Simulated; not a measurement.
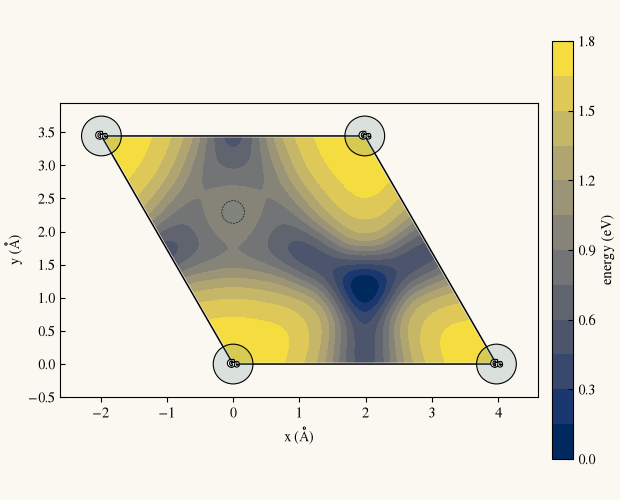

Pt on a Ge(111) slab cut from the Fd-3m phase, its upper half relaxed before the scan (4 atoms of substrate and one adsorbate in a 1 × 1 cell). 
- Pt is moved over the surface cell; relaxed at each place: the height of the adsorbate's atoms; substrate rigid; the origin of the map has the adsorbate above Ge4.
- Places are given modulo a cell vector. The map is drawn in real space over the plane of the surface.
- The grid has 6 × 6 points; 10 points were computed and 26 follow by symmetry.
- Energies are in eV, from the lowest grid point.
- With one adsorbate in each 1 × 1 cell, its nearest image is 4.0 Å away, so neighbouring adsorbates interact.
- These are results of DFT LDA, scalar-relativistic, plane waves, PAW, not measurements. Settings: cutoff 420 eV, k-mesh 9×9×1, gaussian smearing 0.1 eV, no spin polarisation.

In the figure: filled contours, labelled circles for the atoms of the top layer and small ones for the second layer, the outline of one cell of the plane. Between grid points the surface is interpolated.

The lowest grid point is at a threefold hollow, (4/6, 2/6) of the cell vectors. The highest grid point, the top site over a surface Ge atom, (0/6, 0/6) of the cell vectors, lies 1.75 eV above the lowest. On the interpolated surface the easiest way out of the lowest well to its copy in the next cell or period passes a barrier of about 0.9 eV. At the lowest point the adsorbate has 3 Ge at 2.43 Å as nearest neighbours, at the highest 1 Ge at 2.25 Å. Its relaxed height above the top atom is 0.79 Å at the lowest and 2.25 Å at the highest point.

The level of theory is changed to DFT PBE, scalar-relativistic, plane waves, PAW; with it change the cell, relaxed at the new level (first cell vector 4.074 Å, before 3.975 Å); the new grid has 9 × 9 points. With one adsorbate in each 1 × 1 cell, its nearest image is 4.1 Å away, so neighbouring adsorbates interact.

Question: What does this change do to the map?

Answer: The lowest place stays at a threefold hollow, (6/9, 3/9) of the cell vectors. The span from the lowest to the highest grid point shrinks from 1.75 to 1.38 eV. The easiest pass out of the lowest well goes from about 0.9 to about 0.7 eV on the interpolated surfaces. In the new map: at the lowest point the adsorbate has 3 Ge at 2.48 Å as nearest neighbours, at the highest 1 Ge at 2.29 Å. Its relaxed height above the top atom is 0.78 Å at the lowest and 2.29 Å at the highest point.

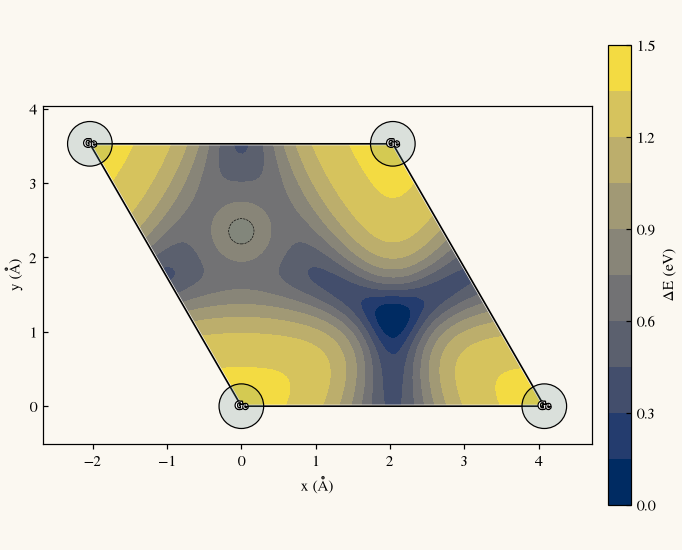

The map after the change, on a colour scale of its own. Drawn: filled contours, labelled circles for the atoms of the top layer and small ones for the second layer, the outline of one cell of the plane. Between grid points the surface is interpolated.

PAW datasets: the set soft_1.

Timing: of two timed runs behind this (inputs of 5 atoms), the shorter needed 8.9 min of wall time and the longer 16 min, on 2 threads of Arm Neoverse N1 or Intel Xeon 6975P-C (Granite Rapids). Launch command: `dft run input.yaml --threads 2 --pin off --max-ram 6144MiB --backend cpu --events-out ev --progress --plain --runs-dir out`. The hosts were shared, so the times are rough. The program was a development build.
